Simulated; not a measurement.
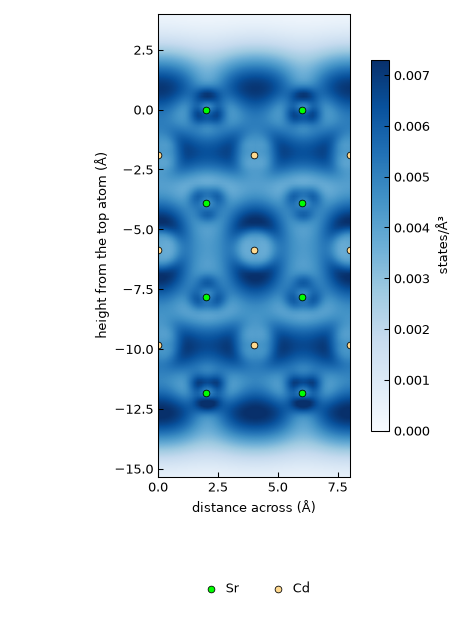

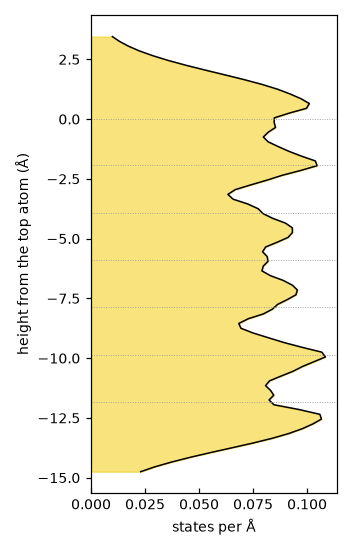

Density of all states between +0.25 and +0.50 eV (zero: the Fermi level) of SrCd(100) (Pm-3m bulk, 7 atomic planes (those closer than 0.6 Å count as one), 12 Å, Sr-terminated, slab composition Sr4Cd3): side view, averaged along the second cell vector, and the full density summed over planes, the part near the nuclei included (dotted lines mark the atomic planes).

The first picture shows the smooth PAW orbitals' density alone; the shares below count all of it.

Method: DFT PBEsol, scalar-relativistic, plane waves, PAW. Cutoff 420 eV, 15 × 15 k-points, Gaussian smearing 0.1 eV, dipole correction. The slab is a cut without reconstruction beyond its cell, at the source's lattice constants, with its lower half held fixed and the rest relaxed. No spin polarisation. The run warns that the functional's potential is rough in the thin density of the vacuum, where the tip is; weak contrasts and barriers may feel it.

**How is this energy window spread over the atomic planes?**

The window holds 1.5 states per cell. Shares by plane (space cut midway between planes), top to bottom: Sr 21 %, Cd 12 %, Sr 11 %, Cd 12 %, Sr 11 %, Cd 13 %, Sr 22 %; the outer planes' shares include the vacuum, and density in a gap between layers is shared out between the planes on either side. The outer planes of both faces hold more than their share.

Of two timed runs behind this (inputs of 7 atoms), the shorter took 78 s of wall time and the longer 4 min, on one thread of Arm Neoverse V2. Of these: PBEsol relaxation, 78 s. Launch command: `dft run input.yaml --threads 1 --pin off --max-ram 2211MiB --backend cpu --events-out ev --progress --plain --runs-dir out`. The hosts were shared with other jobs. The program was a development build.
